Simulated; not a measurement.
**AsP: from a guess to a relaxed structure**

Aim: relax a trial structure of AsP and see where it ends.

Program: an electronic-structure code. Level of theory: DFT PBE+D3(BJ), scalar-relativistic, plane waves, PAW. These are calculated values, not measurements.

**1. The system as given**

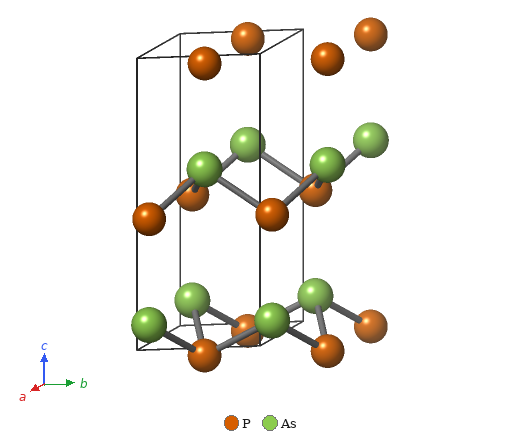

The starting structure, seen slightly off an axis (phosphorus orange, arsenic green). 2×2×1 cells are drawn. Atoms on the faces are drawn again on the opposite ones.

Coordinates:

```cif
data_structure
_symmetry_space_group_name_H-M 'P6_3mc'
_symmetry_Int_Tables_number 186
_cell_length_a 3.6853
_cell_length_b 3.6853
_cell_length_c 8.8173
_cell_angle_alpha 90.000
_cell_angle_beta 90.000
_cell_angle_gamma 120.000
_cell_volume 103.71
loop_
_atom_site_label
_atom_site_type_symbol
_atom_site_symmetry_multiplicity
_atom_site_Wyckoff_symbol
_atom_site_fract_x
_atom_site_fract_y
_atom_site_fract_z
_atom_site_occupancy
P1 P 2 b 0.33333 0.66667 0.00000 1
As1 As 2 b 0.66667 0.33333 0.13764 1
```

Recipe of the guess: sheets of the AsP type stacked in turn (P6_3mc, No. 186). Lengths come from tabulated atomic sizes and are only a guess.

**2. Probe: one point on a coarse mesh**

input.yaml reads:

```yaml
crystal:
  lattice:
    - [3.68526433, 0.0, 0.0]
    - [-1.84263216, 3.19153253, 0.0]
    - [0.0, 0.0, 8.81726269]
  atoms:
    - { symbol: P, position: [0.33333333, 0.66666667, 0.0] }
    - { symbol: P, position: [0.66666667, 0.33333333, 0.5] }
    - { symbol: As, position: [0.66666667, 0.33333333, 0.13764264] }
    - { symbol: As, position: [0.33333333, 0.66666667, 0.63764264] }
basis:
  ecutwfc: 420
kpoints:
  mp_grid: { grid: [6, 6, 2] }
hamiltonian:
  xc: pbe
  dispersion: d3bj
scf:
  occupations: { method: gaussian, width: 0.1 }
  lower_state_search: "off"
output:
  forces: true
  stress: true
  eigenvalues: true
```

Launch:

```
$ dft run input.yaml --threads 1 --pin off --max-ram 2048MiB --backend cpu --events-out ev --progress --plain --runs-dir out
```

Output (excerpt; [...] marks lines left out):

```text
Warning: RAYON_NUM_THREADS=1 ignored (pool sized by the plan → 1); use --threads N
[...]
Pseudopotentials: kind: paw
Pseudopotential: P, paw, valence charge 5, recommended cutoff 420 eV (normal), P.paw
Pseudopotential: As, paw, valence charge 15, recommended cutoff 420 eV (normal), As.paw
Functional definition: PBE
[...]
Crystal: 4 atoms, lattice volume = 103.705 Å³
Basis set: ecut = 420 eV, 2009 PW (Γ), exchange–correlation on 50×50×120 points (8 copies of the dense FFT grid, shifted against one another)
Bands: 24, of which v1, the nominal top of the filled ones, is band 20 counted from 1 (19 counted from 0)
Symmetry: 12 space group operations
Space group: P63mc (ITA 186), of the structure as read, at distance tolerance 4.7e-5 Å
k-points: 14 of 72
[...]
SCF iter   1: F=—  HF=-11224.113649 eV  |F-HF|=—  |Δ(HF+E_count)|=         —  Δρ=1.69e-3  dr2=3.56e-3  ethr=1.77e-3  ⟨swp⟩=6.5  Hψ=1604  notcnv=0
[...]
SCF iter   6: F=-11224.112956 eV  HF=-11224.112956 eV  |F-HF|=4.45e-9  |Δ(HF+E_count)|=   1.68e-7  Δρ=1.88e-6  dr2=3.65e-9  ethr=1.49e-10  ⟨swp⟩=4.4  Hψ=1508  notcnv=0
[...]
SCF converged after 6 iterations
Free energy (F): -11224.112956 eV
[...]
E sigma→0 (E₀):  -11224.110559 eV
Entropy (-TS):   -0.004793 eV (-1.198 meV/atom)
Fermi energy:    6.603450 eV
[...]
--- Forces (eV/Å), atoms counted from 1 ---
  atom   1  P     -0.00000000    -0.00000000    -0.05291425
  atom   2  P      0.00000000     0.00000000    -0.05291425
  atom   3  As     0.00000000     0.00000000     0.05292146
  atom   4  As     0.00000000    -0.00000000     0.05292146
[...]
--- Stress (GPa, compression-positive) ---
       -6.184659       0.000000       0.000000
        0.000000      -6.184659       0.000000
        0.000000       0.000000       0.752591
  P = ⅓ Tr σ = -3.8722 GPa (-38.722 kbar)
--- Band table (eV; the first three rows and the last of 14) ---
  k-point 0: bands = ["-29.9141", "-29.9141", "-29.9141", "-29.9141", "-29.8838", "-29.8838", "-29.8837", "-29.8837", "-29.8727", "-29.8727", "-7.9527", "-7.6705", "-1.9928", "-0.1774", "3.7295", "4.3156", "4.3156", "4.5177", "4.5177", "6.1226", "6.8968", "7.9684", "8.0326", "8.0326"]
[...]
```

It took 4 s on 1 thread of Intel Xeon Platinum 8488C (Sapphire Rapids), shared host; peak memory 0.37 GiB.

The probe gives pressure -3.9 GPa, largest force 0.05 eV/Å, gap on this mesh none (metal). The relaxation goes to the converged mesh at once.

**3. Full relaxation**

Changes to input.yaml since step 2:

```diff
@@ -13,3 +13,3 @@
 kpoints:
-  mp_grid: { grid: [6, 6, 2] }
+  mp_grid: { grid: [15, 15, 6] }
 hamiltonian:
@@ -19,3 +19,2 @@
   occupations: { method: gaussian, width: 0.1 }
-  lower_state_search: "off"
 output:
@@ -24 +23,6 @@
   eigenvalues: true
+relax:
+  adjacent_minimum: "off"
+  f_tol: 0.01
+  max_steps: 80
+  cell: { stress_tol: 0.05 }
```

Launch:

```
$ dft run input.yaml --threads 1 --pin off --max-ram 2048MiB --backend cpu --events-out ev --progress --plain --runs-dir out
```

Output:

```text
Warning: RAYON_NUM_THREADS=1 ignored (pool sized by the plan → 1); use --threads N
Engine: dft, x86_64-unknown-linux-gnu
Pseudopotentials: kind: paw
Pseudopotential: P, paw, valence charge 5, recommended cutoff 420 eV (normal), P.paw
Pseudopotential: As, paw, valence charge 15, recommended cutoff 420 eV (normal), As.paw
Functional definition: PBE
  parameter kappa = 0.804
  parameter beta = 0.06672455060314922
  exchange = pbe_x(kappa = kappa, mu = beta*pi^2/3)
  correlation = pbe_c(beta = beta)
Crystal: 4 atoms, lattice volume = 103.705 Å³
Basis set: ecut = 420 eV, 2009 PW (Γ), exchange–correlation on 50×50×120 points (8 copies of the dense FFT grid, shifted against one another)
Bands: 24, of which v1, the nominal top of the filled ones, is band 20 counted from 1 (19 counted from 0)
Symmetry: 12 space group operations
Space group: P63mc (ITA 186), of the structure as read, at distance tolerance 4.7e-5 Å
k-points: 108 of 1350 (time reversal used)
Non-local potential: P, projectors of the file, l = 0: 2, l = 1: 2, l = 2: 2
Non-local potential: As, projectors of the file, l = 0: 2, l = 1: 2, l = 2: 3, l = 3: 1
PAW form: soft (Blöchl's): semilocal exchange-correlation on the pseudo side does not see the compensation charge
PAW one-centre angular grid: P, 110 points (default); XC on 64 Gauss nodes
PAW one-centre angular grid: As, 590 points (default); XC on 64 Gauss nodes
Initial density: superposition of atomic densities (neutral atoms: chi_scale 0, normalization atom), corrected by the library's trained network
Initial wavefunctions: pseudopotential atomic-orbital guess
Functional: x = pbe(κ = 0.804, μ = 0.2195149727645171), c = pbe(β = 0.06672455060314922)
SCF iter   1: F=—  HF=-11224.055722 eV  |F-HF|=—  |Δ(HF+E_count)|=         —  Δρ=1.33e-3  dr2=1.31e-3  ethr=1.77e-3  ⟨swp⟩=6.4  Hψ=12513  notcnv=0
preconditioner: auto → LDOS  [metal: Δε(μ)=0.020 eV  Ē_g=8.090 eV  σ=0.100 eV  W_gap=0.11  n_scr=24 (ndim 8)  ℏωp=16.3 eV  f_vac=0.073  D(μ)=1.19/eV (n_scr^D=4)  β→1.0]
SCF iter   2: F=—  HF=-11224.055822 eV  |F-HF|=—  |Δ(HF+E_count)|=   1.00e-4  Δρ=4.34e-4  dr2=4.31e-4  ethr=3.28e-6  ⟨swp⟩=3.8  Hψ=6457  notcnv=0
SCF iter   3: F=—  HF=-11224.055717 eV  |F-HF|=—  |Δ(HF+E_count)|=   1.05e-4  Δρ=1.50e-4  dr2=5.17e-5  ethr=1.08e-6  ⟨swp⟩=2.2  Hψ=4425  notcnv=0
SCF iter   4: F=—  HF=-11224.055717 eV  |F-HF|=—  |Δ(HF+E_count)|=   2.75e-7  Δρ=3.34e-5  dr2=1.82e-6  ethr=1.29e-7  ⟨swp⟩=3.0  Hψ=4773  notcnv=0
SCF iter   5: F=—  HF=-11224.055718 eV  |F-HF|=—  |Δ(HF+E_count)|=   1.07e-6  Δρ=7.58e-6  dr2=1.02e-7  ethr=4.55e-9  ⟨swp⟩=2.1  Hψ=3721  notcnv=0
SCF iter   6: F=-11224.055718 eV  HF=-11224.055718 eV  |F-HF|=4.22e-9  |Δ(HF+E_count)|=   5.03e-8  Δρ=1.52e-6  dr2=2.78e-9  ethr=2.50e-10  ⟨swp⟩=6.8  Hψ=10865  notcnv=0
SCF 1 converged in 6 iterations: F = -11224.055718 eV  dr2 = 2.78e-9
relax step   1: F+E_penalty+E_count = -11224.05571782 eV  Δ(F+E_penalty+E_count) = +0.000e0 eV  max|allowed force component| = 9.867e-2 eV/Å  Δτ_max = 0.0000 Å  P = -3.519 GPa  Ω = 103.705 Å³  (6 SCF iters, dr2 threshold 1.00e-7 eV, accepted)
Crystal: 4 atoms, lattice volume = 95.642 Å³
Basis set: ecut = 420 eV, 1849 PW (Γ), exchange–correlation on 50×50×120 points (8 copies of the dense FFT grid, shifted against one another)
Initial density: handed on by an earlier stage of this run
Initial wavefunctions: those handed on with the density
iter 1 solved again at ethr=8.37e-5 eV; its pass at ethr=3.10e-3 eV (dr2=3.35e-2 eV) is discarded
SCF iter   1: F=—  HF=-11224.312955 eV  |F-HF|=—  |Δ(HF+E_count)|=         —  Δρ=4.73e-3  dr2=3.49e-2  ethr=8.37e-5  ⟨swp⟩=2.1  Hψ=16998  notcnv=0
preconditioner: auto → LDOS  [metal: Δε(μ)=0.004 eV  Ē_g=8.262 eV  σ=0.100 eV  W_gap=0.02  n_scr=24 (ndim 8)  ℏωp=17.0 eV  f_vac=0.035  D(μ)=1.29/eV (n_scr^D=4)  β→1.0]
SCF iter   2: F=—  HF=-11224.308293 eV  |F-HF|=—  |Δ(HF+E_count)|=   4.66e-3  Δρ=3.10e-3  dr2=1.56e-2  ethr=8.37e-5  ⟨swp⟩=3.1  Hψ=5403  notcnv=0
SCF iter   3: F=—  HF=-11224.302971 eV  |F-HF|=—  |Δ(HF+E_count)|=   5.32e-3  Δρ=4.00e-4  dr2=2.83e-4  ethr=3.90e-5  ⟨swp⟩=2.0  Hψ=3834  notcnv=0
SCF iter   4: F=—  HF=-11224.302996 eV  |F-HF|=—  |Δ(HF+E_count)|=   2.53e-5  Δρ=8.01e-5  dr2=1.10e-5  ethr=7.08e-7  ⟨swp⟩=2.5  Hψ=4630  notcnv=0
SCF iter   5: F=—  HF=-11224.303006 eV  |F-HF|=—  |Δ(HF+E_count)|=   9.82e-6  Δρ=4.33e-5  dr2=2.92e-6  ethr=2.76e-8  ⟨swp⟩=2.1  Hψ=4779  notcnv=0
SCF iter   6: F=-11224.303003 eV  HF=-11224.303003 eV  |F-HF|=2.52e-7  |Δ(HF+E_count)|=   3.02e-6  Δρ=1.04e-5  dr2=1.36e-7  ethr=1.00e-9  ⟨swp⟩=5.2  Hψ=14529  notcnv=0
SCF 2 converged in 6 iterations: F = -11224.303003 eV  dr2 = 1.36e-7
relax step   2: F+E_penalty+E_count = -11224.30300287 eV  Δ(F+E_penalty+E_count) = -2.473e-1 eV  max|allowed force component| = 7.153e-1 eV/Å  Δτ_max = 0.0534 Å  P = -2.145 GPa  Ω = 95.642 Å³  energy of the carried Pulay correction = +8.740e-4 eV  (6 SCF iters, dr2 threshold 4.00e-7 eV, accepted)
Crystal: 4 atoms, lattice volume = 95.763 Å³
Basis set: ecut = 420 eV, 1879 PW (Γ), exchange–correlation on 50×50×120 points (8 copies of the dense FFT grid, shifted against one another)
iter 1 solved again at ethr=6.75e-5 eV; its pass at ethr=3.10e-3 eV (dr2=2.70e-2 eV) is discarded
SCF iter   1: F=—  HF=-11224.450504 eV  |F-HF|=—  |Δ(HF+E_count)|=         —  Δρ=5.66e-3  dr2=2.57e-2  ethr=6.75e-5  ⟨swp⟩=1.9  Hψ=17084  notcnv=0
preconditioner: auto → LDOS  [metal: Δε(μ)=0.067 eV  Ē_g=8.530 eV  σ=0.100 eV  W_gap=0.35  n_scr=24 (ndim 8)  ℏωp=17.0 eV  f_vac=0.074  D(μ)=0.47/eV (n_scr^D=2)  β→1.0]
SCF iter   2: F=—  HF=-11224.447542 eV  |F-HF|=—  |Δ(HF+E_count)|=   2.96e-3  Δρ=1.82e-3  dr2=5.39e-3  ethr=6.44e-5  ⟨swp⟩=3.0  Hψ=5258  notcnv=0
SCF iter   3: F=—  HF=-11224.445605 eV  |F-HF|=—  |Δ(HF+E_count)|=   1.94e-3  Δρ=5.59e-4  dr2=7.48e-4  ethr=1.35e-5  ⟨swp⟩=2.0  Hψ=4767  notcnv=0
SCF iter   4: F=—  HF=-11224.445381 eV  |F-HF|=—  |Δ(HF+E_count)|=   2.24e-4  Δρ=1.47e-4  dr2=3.76e-5  ethr=1.87e-6  ⟨swp⟩=3.0  Hψ=5072  notcnv=0
SCF iter   5: F=—  HF=-11224.445372 eV  |F-HF|=—  |Δ(HF+E_count)|=   8.90e-6  Δρ=3.80e-5  dr2=9.95e-7  ethr=9.39e-8  ⟨swp⟩=2.0  Hψ=3504  notcnv=0
SCF iter   6: F=-11224.445374 eV  HF=-11224.445374 eV  |F-HF|=6.65e-8  |Δ(HF+E_count)|=   1.46e-6  Δρ=9.80e-6  dr2=8.01e-8  ethr=1.00e-9  ⟨swp⟩=7.4  Hψ=13251  notcnv=0
SCF 3 converged in 6 iterations: F = -11224.445374 eV  dr2 = 8.01e-8
relax step   3: F+E_penalty+E_count = -11224.44537372 eV  Δ(F+E_penalty+E_count) = -1.424e-1 eV  max|allowed force component| = 7.791e-2 eV/Å  Δτ_max = 0.0430 Å  P = +1.104 GPa  Ω = 95.763 Å³  energy of the carried Pulay correction = +8.603e-4 eV  (6 SCF iters, dr2 threshold 4.00e-7 eV, accepted)
[... 12 lines left out ...]
relax step   4: F+E_penalty+E_count = -11224.49943085 eV  Δ(F+E_penalty+E_count) = -5.406e-2 eV  max|allowed force component| = 2.204e-1 eV/Å  Δτ_max = 0.0320 Å  P = +1.106 GPa  Ω = 99.616 Å³  energy of the carried Pulay correction = +4.345e-4 eV  (7 SCF iters, dr2 threshold 4.00e-7 eV, accepted)
[... 11 lines left out ...]
relax step   5: F+E_penalty+E_count = -11224.51235639 eV  Δ(F+E_penalty+E_count) = -1.293e-2 eV  max|allowed force component| = 1.348e-1 eV/Å  Δτ_max = 0.0122 Å  P = -0.157 GPa  Ω = 103.549 Å³  energy of the carried Pulay correction = +1.627e-5 eV  (6 SCF iters, dr2 threshold 4.00e-7 eV, accepted)
[... 10 lines left out ...]
relax step   6: F+E_penalty+E_count = -11224.51567975 eV  Δ(F+E_penalty+E_count) = -3.323e-3 eV  max|allowed force component| = 4.699e-3 eV/Å  Δτ_max = 0.0006 Å  P = +0.001 GPa  Ω = 103.073 Å³  energy of the carried Pulay correction = +6.612e-5 eV  (5 SCF iters, dr2 threshold 4.00e-7 eV, accepted)
[... 12 lines left out ...]
relax step   7: F+E_penalty+E_count = -11224.52496681 eV  Δ(F+E_penalty+E_count) = -9.287e-3 eV  max|allowed force component| = 3.740e-3 eV/Å  Δτ_max = 0.0000 Å  P = +0.144 GPa  Ω = 103.073 Å³  stress off target by 4.03e-1 GPa  SCF on the basis re-selected at this cell (its energy is not comparable with the rows above)  (7 SCF iters)
[... 11 lines left out ...]
relax step   8: F+E_penalty+E_count = -11224.52652160 eV  Δ(F+E_penalty+E_count) = -1.555e-3 eV  max|allowed force component| = 2.270e-3 eV/Å  Δτ_max = 0.0051 Å  P = +0.074 GPa  Ω = 103.999 Å³  energy of the carried Pulay correction = -9.923e-5 eV  (5 SCF iters, dr2 threshold 4.00e-7 eV, accepted)
[... 10 lines left out ...]
relax step   9: F+E_penalty+E_count = -11224.52671757 eV  Δ(F+E_penalty+E_count) = -1.960e-4 eV  max|allowed force component| = 1.288e-3 eV/Å  Δτ_max = 0.0029 Å  P = +0.001 GPa  Ω = 104.590 Å³  energy of the carried Pulay correction = -1.619e-4 eV  (6 SCF iters, dr2 threshold 3.95e-8 eV, accepted)
iter 1 solved again at ethr=1.05e-7 eV; its pass at ethr=3.10e-3 eV (dr2=4.19e-5 eV) is discarded
SCF iter   1: F=—  HF=-11224.526905 eV  |F-HF|=—  |Δ(HF+E_count)|=         —  Δρ=1.77e-5  dr2=3.06e-8  ethr=1.05e-7  ⟨swp⟩=4.1  Hψ=20110  notcnv=0
preconditioner: auto → Resta (q_TF=auto, 2.324 Å⁻¹)  ε∞=4.6  [insulator: Δε(μ)=0.696 eV  Ē_g=8.528 eV  σ=0.100 eV  W_gap=1.00  n_scr=24 (ndim 8)  ℏωp=16.2 eV  f_vac=0.130  D(μ)=0.00/eV (n_scr^D=0)  ε∞_Penn≈4.6]
SCF iter   2: F=—  HF=-11224.526903 eV  |F-HF|=—  |Δ(HF+E_count)|=   1.55e-6  Δρ=9.65e-6  dr2=1.57e-8  ethr=7.64e-11  ⟨swp⟩=3.6  Hψ=6844  notcnv=0
SCF iter   3: F=—  HF=-11224.526905 eV  |F-HF|=—  |Δ(HF+E_count)|=   1.65e-6  Δρ=3.68e-6  dr2=3.07e-9  ethr=3.93e-11  ⟨swp⟩=2.0  Hψ=3708  notcnv=0
SCF iter   4: F=—  HF=-11224.526905 eV  |F-HF|=—  |Δ(HF+E_count)|=   2.33e-7  Δρ=4.63e-7  dr2=3.72e-10  ethr=7.68e-12  ⟨swp⟩=3.0  Hψ=5246  notcnv=0
SCF iter   5: F=—  HF=-11224.526905 eV  |F-HF|=—  |Δ(HF+E_count)|=  5.42e-10  Δρ=2.22e-7  dr2=1.05e-10  ethr=1.00e-12  ⟨swp⟩=2.0  Hψ=3360  notcnv=0
SCF iter   6: F=-11224.526905 eV  HF=-11224.526905 eV  |F-HF|=1.09e-11  |Δ(HF+E_count)|=  5.82e-10  Δρ=5.81e-8  dr2=4.80e-12  ethr=1.00e-12  ⟨swp⟩=5.8  Hψ=10223  notcnv=0
SCF 10 converged in 6 iterations: F = -11224.526905 eV  dr2 = 4.80e-12
relax step  10: F+E_penalty+E_count = -11224.52690511 eV  Δ(F+E_penalty+E_count) = -1.875e-4 eV  max|allowed force component| = 1.315e-3 eV/Å  Δτ_max = 0.0000 Å  P = +0.004 GPa  Ω = 104.590 Å³  stress off target by 1.68e-2 GPa  SCF on the basis re-selected at this cell (its energy is not comparable with the rows above)  (6 SCF iters)
basis re-selected at this cell: Δ(F+E_penalty+E_count) = -1.875e-4 eV, ΔP = +0.003 GPa vs the last step (what re-selecting the basis moved, of the pressure what is left beyond the Pulay correction that the steps carried, after the strain that the cell walked since its last selection, with what the two solves' SCF thresholds leave and, on support functions, any second-order correction that the steps lacked; it is no measure of the basis error at this ecutwfc). This SCF's stress stands 1.68e-2 GPa from its target on what of the cell is left free (relax.cell.stress_tol is 5.00e-2 GPa) and its largest allowed force component is 1.32e-3 eV/Å (relax.f_tol is 1.00e-2 eV/Å): within both
SCF converged after 6 iterations
Free energy (F): -11224.526905 eV
Harris-Foulkes:  -11224.526905 eV  (|F-HF|=1.09e-11)
Internal energy: -11224.526905 eV  (E = F + TS)
E sigma→0 (E₀):  -11224.526905 eV
Fermi energy:    6.074932 eV
--- Per-component energies (eV) ---
  E_band       = -603.162226
  E_kinetic    = 343.186714
  E_local      = -5007.303086  (includes V_loc(G=0)·N_el)
  E_nonlocal   = -1272.788571
  E_hartree    = 2580.525054
  E_xc         = -279.826600
  E_vxc        = -277.684835  (∫ρ·V_xc dr)
  E_paw        = -4808.212193  (= ΣΔE_a)
  E_vpaw       = 450.377328  (= ΣTr[D̂ρ^β])
  E_aug_tail   = 0.000024  (compensation charges beyond the density's cutoff)
  E_ewald      = -2778.934675
  E_disp       = -1.173572  (pairwise vdW)
  E_smearing   = -0.000000  (= −TS)
  E_closure    = -0.000000  (closes the sum)
  Σ components = -11224.526905   (vs F -11224.526905, Δ=0.00e0)
--- Forces (eV/Å), atoms counted from 1 ---
  atom   1  P      0.00000000    -0.00000000     0.00131517
  atom   2  P     -0.00000000     0.00000000     0.00131517
  atom   3  As    -0.00000000     0.00000000    -0.00131504
  atom   4  As     0.00000000    -0.00000000    -0.00131504
  max |Σ_I F_I| component: 2.58e-7 eV/Å
--- Stress (GPa, compression-positive) ---
       -0.002704       0.000000      -0.000000
        0.000000      -0.002704      -0.000000
       -0.000000      -0.000000       0.016832
  P = ⅓ Tr σ = 0.0038 GPa (0.038 kbar)
--- Band table (eV; the first three rows and the last of 108) ---
  k-point 0: bands = ["-30.0124", "-30.0124", "-30.0124", "-30.0124", "-29.9554", "-29.9554", "-29.9554", "-29.9554", "-29.9367", "-29.9367", "-8.8530", "-8.7919", "-2.0866", "-1.4347", "3.5273", "5.0604", "5.0604", "5.1002", "5.1002", "5.6712", "7.8003", "8.2174", "8.7971", "8.7971"]
  k-point 1: bands = ["-30.0124", "-30.0124", "-30.0124", "-30.0124", "-29.9554", "-29.9554", "-29.9554", "-29.9554", "-29.9367", "-29.9367", "-8.8490", "-8.7961", "-2.0492", "-1.4867", "3.6485", "5.0630", "5.0630", "5.0975", "5.0975", "5.4743", "7.8674", "8.2049", "8.8041", "8.8041"]
  k-point 2: bands = ["-30.0124", "-30.0124", "-30.0124", "-30.0124", "-29.9554", "-29.9554", "-29.9554", "-29.9554", "-29.9367", "-29.9367", "-8.8380", "-8.8075", "-1.9434", "-1.6209", "3.9849", "5.0095", "5.0702", "5.0702", "5.0901", "5.0901", "7.9929", "8.1663", "8.8235", "8.8235"]
  k-point 107: bands = ["-30.0087", "-30.0087", "-30.0067", "-30.0067", "-29.9584", "-29.9584", "-29.9582", "-29.9582", "-29.9311", "-29.9311", "-5.0018", "-5.0018", "-4.4287", "-4.4287", "0.1859", "0.1859", "2.8474", "2.8474", "3.3346", "3.3346", "7.0249", "7.0249", "10.0121", "10.0121"]
--- Relaxed structure (8 steps of the walk, 8 accepted, 2 SCFs on fresh bases) ---
  F+E_penalty+E_count = -11224.52690511 eV   max|allowed force component| = 1.315e-3 eV/Å   (the final SCF, on the basis selected at the relaxed cell)
  cell:  # Å, volume = 104.5899 Å³
    - [3.418420989508019, -2.6777269124959084e-9, 2.0142527548679456e-34]
    - [-1.70921049243503, 2.960439419082746, -1.0071263760675492e-34]
    - [3.614434557161838e-34, -9.638492152431571e-34, 10.334942179194163]
  atoms:
    - { symbol: P, position: [0.3333333333333333, 0.6666666666666667, 0.004678929013749024] }
    - { symbol: P, position: [0.6666666666666666, 0.3333333333333333, 0.504678929013749] }
    - { symbol: As, position: [0.6666666666666666, 0.3333333333333333, 0.13296371098625098] }
    - { symbol: As, position: [0.3333333333333333, 0.6666666666666667, 0.6329637109862511] }
```

Run time: 2.8 min. Hardware: 1 thread of Intel Xeon Platinum 8488C (Sapphire Rapids), shared host; peak memory 0.58 GiB.

Relaxation path:

```csv
step,E - E(step 1) (eV/cell),largest force component (eV/Å),pressure (GPa),volume (Å³)
1,0.0000,0.0987,-3.52,103.71
2,-0.2473,0.7153,-2.14,95.64
3,-0.3897,0.0779,1.10,95.76
4,-0.4437,0.2204,1.11,99.62
5,-0.4566,0.1348,-0.16,103.55
6,-0.4600,0.0047,0.00,103.07
7,-0.4692,0.0037,0.14,103.07
8,-0.4708,0.0023,0.07,104.00
9,-0.4710,0.0013,0.00,104.59
10,-0.4712,0.0013,0.00,104.59
```

Step 1 is the start. Steps 7, 10 each repeat the geometry before them on a plane-wave basis chosen anew, so the energy can jump there without any move.

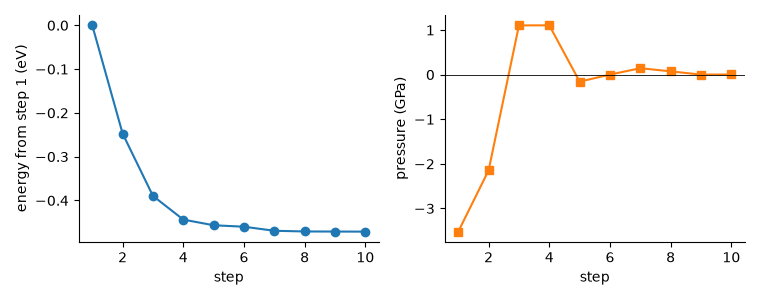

Energy and pressure along the relaxation.

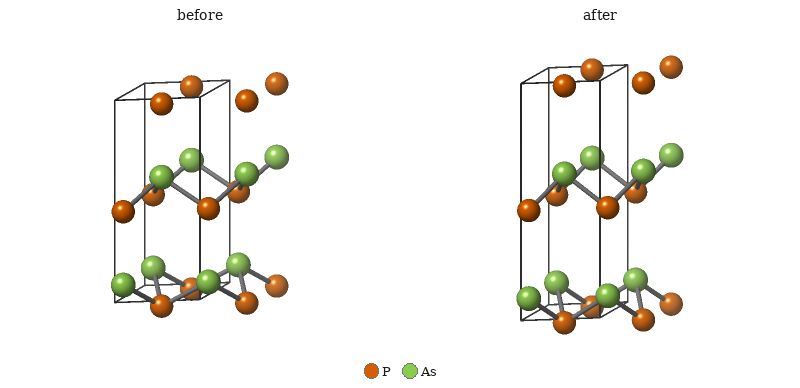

Before and after, at one scale.

|  | before | after | change |
| --- | --- | --- | --- |
| a (Å) | 3.685 | 3.418 | -7.2 % |
| b (Å) | 3.685 | 3.418 | -7.2 % |
| c (Å) | 8.817 | 10.335 | +17.2 % |
| volume (Å³/atom) | 25.93 | 26.15 | +0.9 % |
| shortest distance (Å) | 2.449 | 2.378 | -2.9 % |
| space group (0.01 Å) | P6_3mc | P6_3mc | same |

The run keeps the 12 symmetry operations of the start, so it could not have lowered the symmetry.

(Continued in part 2 of 2.)
